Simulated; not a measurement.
## CH₇FN₂Si: molecular dynamics (part 1 of 2)

- system: CH₇FN₂Si
- method: UKS revPBE/6-31G*

The geometry comes from this level: PBE0-D4/def2-TZVP.

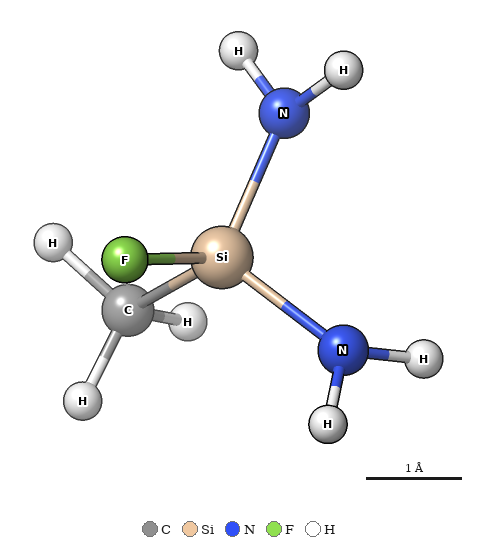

The input geometry (ball-and-stick view, seen at a tilt). Bond lengths as drawn: C–H 1.09 Å, C–Si 1.86 Å, F–Si 1.61 Å, H–N 1.01 Å and N–Si 1.70 Å.

## Input file
```yaml
crystal:
  periodic: [false, false, false]
  atoms:
    - {symbol: C, position_ang: [-0.958971, 1.134241, 0.557061]}
    - {symbol: Si, position_ang: [0.006903, -0.132804, -0.394904]}
    - {symbol: N, position_ang: [1.685571, 0.088198, -0.579820]}
    - {symbol: N, position_ang: [-0.212775, -1.641040, 0.356872]}
    - {symbol: F, position_ang: [-0.542205, -0.038797, -1.904036]}
    - {symbol: H, position_ang: [-0.878396, 2.112116, 0.076577]}
    - {symbol: H, position_ang: [-0.586926, 1.226501, 1.579870]}
    - {symbol: H, position_ang: [-2.020483, 0.875512, 0.602357]}
    - {symbol: H, position_ang: [2.058474, 0.681935, -1.300567]}
    - {symbol: H, position_ang: [2.320752, -0.024114, 0.191056]}
    - {symbol: H, position_ang: [0.279363, -2.456804, 0.031758]}
    - {symbol: H, position_ang: [-1.074308, -1.880140, 0.817875]}
basis:
  gaussian: {orbitals: "6-31G*"}
magnetization: {spin_polarized: true, initial_magnetization: 0}
hamiltonian: {xc: {name: revPBE}}
md: {timestep: 0.5 fs, n_steps: 20, ensemble: nve, temperature: 1500, initial_velocities: maxwell_boltzmann, seed: 593}
```

Run as:
```bash
dft run in.yaml --threads 4 --pin off --events-out ev --progress --plain --max-ram 10444MiB
```

## Output
```
Functional definition: revPBE
  name "revPBE"
  cite "Zhang & Yang, Phys. Rev. Lett. 80, 890 (1998) doi:10.1103/PhysRevLett.80.890"
  cite "Perdew, Burke & Ernzerhof, Phys. Rev. Lett. 77, 3865 (1996) doi:10.1103/PhysRevLett.77.3865"
  parameter kappa = 1.245
  parameter beta = 0.06672455060314922
  exchange = pbe_x(kappa = kappa, mu = beta*pi^2/3)
  correlation = pbe_c(beta = beta)
1173 factors; their error is unknown
mean field evaluation 1: about -14706.8744 eV, gradient 6.7e1 eV
mean field evaluation 2: about -14678.8725 eV, gradient 9.9e1 eV
mean field evaluation 4: about -14724.4580 eV, gradient 6.8e0 eV
mean field evaluation 8: about -14724.5636 eV, gradient 1.6e-1 eV
mean field evaluation 16: about -14724.5638 eV, gradient 6.9e-5 eV
mean field -14724.56375819 eV, -541.1177374458 hartree, gradient 6.9e-5 eV, S^2 0.000000; 0 other end points of the search recorded, 0 dependent functions left out
the calculation of the forces begins
reference -14724.56379796 eV, -541.1177389073 hartree; 25, 25 occupied and 68, 68 virtual orbitals, 1173 factors
md step     0: t =     0.00 fs  T =  1500.0 K  F+E_penalty+E_count = -14724.56375819 eV  E_kin = 1.938900 eV  conserved = -14722.62485821 eV  (29 SCF iters)
these checks for a lower state are left out or cut short: starts, cluster_reference, orbital_swaps, neighbouring_geometries, increment
1173 factors; their error is unknown
mean field -14724.49015113 eV, -541.1150324360 hartree, gradient 6.0e-6 eV, S^2 0.000000; 0 other end points of the search recorded, 0 dependent functions left out
[... from here on the field's lines of each further geometry are left out, up to the last ...]
md step     1: t =     0.50 fs  T =  1444.1 K  F+E_penalty+E_count = -14724.49015113 eV  E_kin = 1.866626 eV  conserved = -14722.62352542 eV  (30 SCF iters)
md step     2: t =     1.00 fs  T =  1353.0 K  F+E_penalty+E_count = -14724.37008063 eV  E_kin = 1.748878 eV  conserved = -14722.62120270 eV  (30 SCF iters)
md step     3: t =     1.50 fs  T =  1253.1 K  F+E_penalty+E_count = -14724.23902726 eV  E_kin = 1.619796 eV  conserved = -14722.61923142 eV  (29 SCF iters)
md step     4: t =     2.00 fs  T =  1167.0 K  F+E_penalty+E_count = -14724.12720718 eV  E_kin = 1.508462 eV  conserved = -14722.61874543 eV  (31 SCF iters)
md step     5: t =     2.50 fs  T =  1101.0 K  F+E_penalty+E_count = -14724.04291838 eV  E_kin = 1.423194 eV  conserved = -14722.61972488 eV  (30 SCF iters)
md step     6: t =     3.00 fs  T =  1045.5 K  F+E_penalty+E_count = -14723.97247836 eV  E_kin = 1.351360 eV  conserved = -14722.62111880 eV  (31 SCF iters)
md step     7: t =     3.50 fs  T =   985.1 K  F+E_penalty+E_count = -14723.89521807 eV  E_kin = 1.273357 eV  conserved = -14722.62186094 eV  (31 SCF iters)
md step     8: t =     4.00 fs  T =   911.2 K  F+E_penalty+E_count = -14723.79939468 eV  E_kin = 1.177790 eV  conserved = -14722.62160430 eV  (30 SCF iters)
md step     9: t =     4.50 fs  T =   825.8 K  F+E_penalty+E_count = -14723.68811041 eV  E_kin = 1.067463 eV  conserved = -14722.62064722 eV  (31 SCF iters)
md step    10: t =     5.00 fs  T =   739.6 K  F+E_penalty+E_count = -14723.57550921 eV  E_kin = 0.956022 eV  conserved = -14722.61948733 eV  (31 SCF iters)
md step    11: t =     5.50 fs  T =   666.0 K  F+E_penalty+E_count = -14723.47942643 eV  E_kin = 0.860925 eV  conserved = -14722.61850133 eV  (32 SCF iters)
md step    12: t =     6.00 fs  T =   617.0 K  F+E_penalty+E_count = -14723.41541102 eV  E_kin = 0.797541 eV  conserved = -14722.61787016 eV  (31 SCF iters)
md step    13: t =     6.50 fs  T =   600.2 K  F+E_penalty+E_count = -14723.39354213 eV  E_kin = 0.775882 eV  conserved = -14722.61766029 eV  (31 SCF iters)
md step    14: t =     7.00 fs  T =   618.2 K  F+E_penalty+E_count = -14723.41705315 eV  E_kin = 0.799118 eV  conserved = -14722.61793530 eV  (31 SCF iters)
md step    15: t =     7.50 fs  T =   667.2 K  F+E_penalty+E_count = -14723.48123905 eV  E_kin = 0.862456 eV  conserved = -14722.61878340 eV  (31 SCF iters)
md step    16: t =     8.00 fs  T =   736.6 K  F+E_penalty+E_count = -14723.57234229 eV  E_kin = 0.952152 eV  conserved = -14722.62018990 eV  (31 SCF iters)
md step    17: t =     8.50 fs  T =   809.6 K  F+E_penalty+E_count = -14723.66827687 eV  E_kin = 1.046445 eV  conserved = -14722.62183210 eV  (31 SCF iters)
md step    18: t =     9.00 fs  T =   867.2 K  F+E_penalty+E_count = -14723.74396310 eV  E_kin = 1.120922 eV  conserved = -14722.62304075 eV  (31 SCF iters)
md step    19: t =     9.50 fs  T =   896.2 K  F+E_penalty+E_count = -14723.78149507 eV  E_kin = 1.158375 eV  conserved = -14722.62312045 eV  (31 SCF iters)
the calculation of the forces begins
reference -14723.78022132 eV, -541.0889429967 hartree; 25, 25 occupied and 68, 68 virtual orbitals, 1173 factors
1173 factors; their error is unknown
mean field evaluation 192: about -14723.7802 eV, gradient 8.4e-5 eV
mean field -14723.78018210 eV, -541.0889415554 hartree, gradient 9.6e-6 eV, S^2 0.000000; 1 other end points of the search recorded, 0 dependent functions left out
the calculation of the forces begins
reference -14723.78022132 eV, -541.0889429967 hartree; 25, 25 occupied and 68, 68 virtual orbitals, 1173 factors
md step    20: t =    10.00 fs  T =   896.1 K  F+E_penalty+E_count = -14723.78018210 eV  E_kin = 1.158260 eV  conserved = -14722.62192239 eV  (31 SCF iters)
```

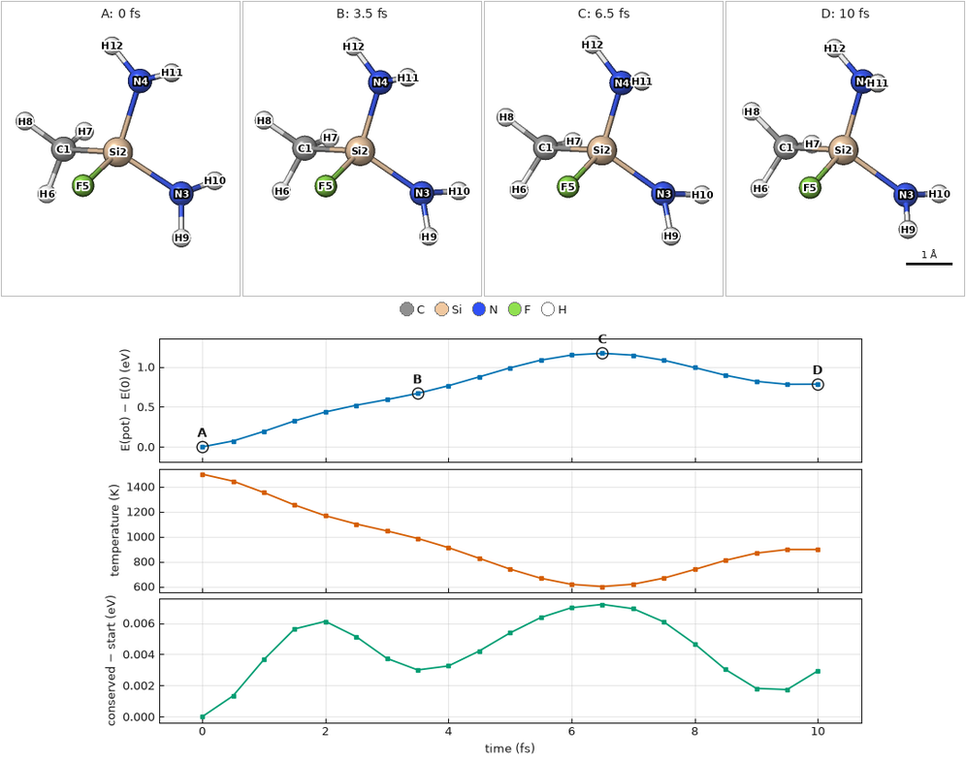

Frames of the molecular dynamics (ball-and-stick, seen at a tilt) above the curves, on which the letters mark them. The trajectory kept here has 21 frames over 10 fs. The temperature starts at 1500 K, ranges from 600 to 1500 K and averages 738 K over the second half. The potential energy ends 0.784 eV above its first value. The conserved quantity stays within 0.0072 eV. After an unweighted best fit of the last frame on the first, the root-mean-square displacement is 0.26 Å, and H11 has moved furthest (0.44 Å).

```
Total energy: -14723.78022132 eV, -541.0889429967 hartree
Atom 0 at    -1.034198     1.088371     0.533307 Å, force     0.317692     0.718939     0.704998 eV/Å
Atom 1 at     0.008832    -0.178878    -0.372578 Å, force     0.663026     4.261195     0.779584 eV/Å
Atom 2 at     1.687298     0.091442    -0.633925 Å, force    -1.198409    -0.187980    -0.949658 eV/Å
Atom 3 at    -0.228622    -1.586902     0.386057 Å, force     1.115806    -3.268253     0.148652 eV/Å
Atom 4 at    -0.461395     0.016310    -1.856198 Å, force    -1.095532    -0.343187    -3.021898 eV/Å
Atom 5 at    -1.195130     2.010561    -0.038856 Å, force     0.187269     0.143921    -0.330224 eV/Å
Atom 6 at    -0.427516     1.398969     1.408247 Å, force    -0.364925     0.077139     0.257149 eV/Å
Atom 7 at    -2.050234     0.805071     0.870894 Å, force     0.259101    -0.360665     0.072710 eV/Å
Atom 8 at     1.962122     0.216506    -1.595696 Å, force     0.253851     0.271990    -0.344119 eV/Å
Atom 9 at     2.427417     0.177761    -0.003297 Å, force     1.431379     0.016272     1.385751 eV/Å
Atom 10 at    -0.016697    -2.271682    -0.343041 Å, force     0.219296    -0.921481     0.441470 eV/Å
Atom 11 at    -1.085737    -1.807882     0.806340 Å, force    -1.788554    -0.407889     0.855585 eV/Å
Dipole moment:     0.067076    -0.192341     0.108632 e Å
```

## Trajectory as extended XYZ (Å, eV, eV/Å), 21 frames, from step=0 to step=20
```
12
Properties=species:S:1:pos:R:3:forces:R:3 step=0 time_fs=0.0 energy=-14724.56376 temperature=1500.0
C    -0.9590    1.1342    0.5571   -0.0649   0.0734   0.1278
Si    0.0069   -0.1328   -0.3949   -0.1089   0.2096   0.3551
N     1.6856    0.0882   -0.5798    0.3919  -0.2169  -0.0919
N    -0.2128   -1.6410    0.3569    0.1383  -0.2135   0.4216
F    -0.5422   -0.0388   -1.9040   -0.4417   0.0781  -1.1931
H    -0.8784    2.1121    0.0766    0.0013   0.3506  -0.1368
H    -0.5869    1.2265    1.5799    0.0909   0.0743   0.3730
H    -2.0205    0.8755    0.6024   -0.3875  -0.0480   0.0439
H     2.0585    0.6819   -1.3006    0.2269   0.3468  -0.3920
H     2.3208   -0.0241    0.1911    0.3806  -0.0437   0.4338
H     0.2794   -2.4568    0.0318    0.2699  -0.4621  -0.2005
H    -1.0743   -1.8801    0.8179   -0.4968  -0.1486   0.2591
12
Properties=species:S:1:pos:R:3:forces:R:3 step=1 time_fs=0.5 energy=-14724.49015 temperature=1444.1
C    -0.9621    1.1301    0.5559   -0.2035   0.1116  -0.1342
Si    0.0071   -0.1374   -0.3940   -0.1230   0.6164   0.3542
N     1.6818    0.0879   -0.5818    0.1038  -0.3579  -0.1612
N    -0.2146   -1.6323    0.3575    1.1964  -0.8940  -0.1038
F    -0.5372   -0.0359   -1.8988   -0.5037   0.0522  -1.3900
H    -0.9058    2.1084    0.0757    0.1045   0.3832  -0.2147
H    -0.5695    1.2356    1.5610    0.1068   0.0823   0.6728
H    -2.0275    0.8825    0.6059   -0.3099  -0.1445   0.1352
H     2.0701    0.6525   -1.3018    0.2611   0.6704  -0.9534
H     2.3351   -0.0031    0.1589    0.6837  -0.2327   1.0665
H     0.2696   -2.4579    0.0005   -0.0178   0.0605   0.0395
H    -1.0588   -1.8751    0.8089   -1.2985  -0.3476   0.6894
12
Properties=species:S:1:pos:R:3:forces:R:3 step=2 time_fs=1.0 energy=-14724.37008 temperature=1353.0
C    -0.9652    1.1260    0.5547   -0.3484   0.1858  -0.3462
Si    0.0073   -0.1420   -0.3931   -0.1338   1.0325   0.3426
N     1.6780    0.0875   -0.5839   -0.0452  -0.4374  -0.1870
N    -0.2162   -1.6237    0.3581    2.1135  -1.5562  -0.5868
F    -0.5322   -0.0331   -1.8938   -0.5644   0.0262  -1.5830
H    -0.9329    2.1056    0.0743    0.2024   0.3731  -0.2705
H    -0.5518    1.2449    1.5437    0.1073   0.0918   0.9019
H    -2.0353    0.8890    0.6097   -0.2056  -0.2329   0.2248
H     2.0823    0.6246   -1.3053    0.2489   0.8874  -1.4157
H     2.3510    0.0174    0.1293    0.8938  -0.3748   1.5563
H     0.2598   -2.4589   -0.0307   -0.2674   0.5397   0.2970
H    -1.0463   -1.8709    0.8017   -2.0010  -0.5352   1.0665
12
Properties=species:S:1:pos:R:3:forces:R:3 step=3 time_fs=1.5 energy=-14724.23903 temperature=1253.1
C    -0.9684    1.1219    0.5534   -0.4797   0.3015  -0.4827
Si    0.0075   -0.1465   -0.3921   -0.1449   1.4550   0.3210
N     1.6742    0.0870   -0.5860    0.0653  -0.4196  -0.1721
N    -0.2175   -1.6154    0.3587    2.7126  -2.2023  -0.9152
F    -0.5274   -0.0302   -1.8890   -0.6241   0.0005  -1.7710
H    -0.9595    2.1037    0.0723    0.2955   0.3203  -0.3023
H    -0.5339    1.2544    1.5286    0.0793   0.0978   1.0352
H    -2.0436    0.8951    0.6140   -0.0828  -0.3129   0.3100
H     2.0951    0.5989   -1.3122    0.1551   0.9595  -1.7007
H     2.3691    0.0371    0.1034    0.9291  -0.4669   1.8281
H     0.2494   -2.4586   -0.0612   -0.4560   0.9273   0.5433
H    -1.0387   -1.8681    0.7969   -2.4493  -0.6602   1.3063
12
Properties=species:S:1:pos:R:3:forces:R:3 step=4 time_fs=2.0 energy=-14724.12721 temperature=1167.0
C    -0.9717    1.1179    0.5520   -0.5795   0.4589  -0.5293
Si    0.0077   -0.1508   -0.3911   -0.1591   1.8813   0.2906
N     1.6704    0.0865   -0.5881    0.4990  -0.2898  -0.1401
N    -0.2183   -1.6075    0.3590    2.8722  -2.8545  -1.0071
F    -0.5226   -0.0273   -1.8844   -0.6826  -0.0243  -1.9530
H    -0.9854    2.1025    0.0696    0.3844   0.2306  -0.3112
H    -0.5158    1.2641    1.5160    0.0125   0.0948   1.0607
H    -2.0521    0.9004    0.6191    0.0494  -0.3846   0.3881
H     2.1083    0.5754   -1.3231   -0.0393   0.8816  -1.7632
H     2.3895    0.0555    0.0819    0.7467  -0.5183   1.8602
H     0.2379   -2.4560   -0.0904   -0.5766   1.2017   0.7582
H    -1.0369   -1.8667    0.7953   -2.5271  -0.6773   1.3462
12
Properties=species:S:1:pos:R:3:forces:R:3 step=5 time_fs=2.5 energy=-14724.04292 temperature=1101.0
C    -0.9752    1.1139    0.5505   -0.6357   0.6522  -0.4867
Si    0.0078   -0.1550   -0.3901   -0.1778   2.3077   0.2537
N     1.6667    0.0859   -0.5902    1.2287  -0.0630  -0.1246
N    -0.2186   -1.6001    0.3592    2.5796  -3.5210  -0.8433
F    -0.5178   -0.0245   -1.8801   -0.7397  -0.0481  -2.1278
H    -1.0104    2.1019    0.0661    0.4692   0.1134  -0.3004
H    -0.4977    1.2741    1.5059   -0.0961   0.0793   0.9833
H    -2.0605    0.9047    0.6252    0.1817  -0.4479   0.4569
H     2.1213    0.5541   -1.3383   -0.3258   0.6846  -1.6075
H     2.4116    0.0728    0.0649    0.3651  -0.5448   1.6907
H     0.2250   -2.4506   -0.1178   -0.6321   1.3578   0.9289
H    -1.0412   -1.8670    0.7969   -2.2172  -0.5702   1.1770
```

Cost: the run behind this (12 atoms in its input) needed 24 s of wall time on 4 threads of Intel Xeon Platinum 8488C. The host was shared, so the time is rough. The program was a development build.
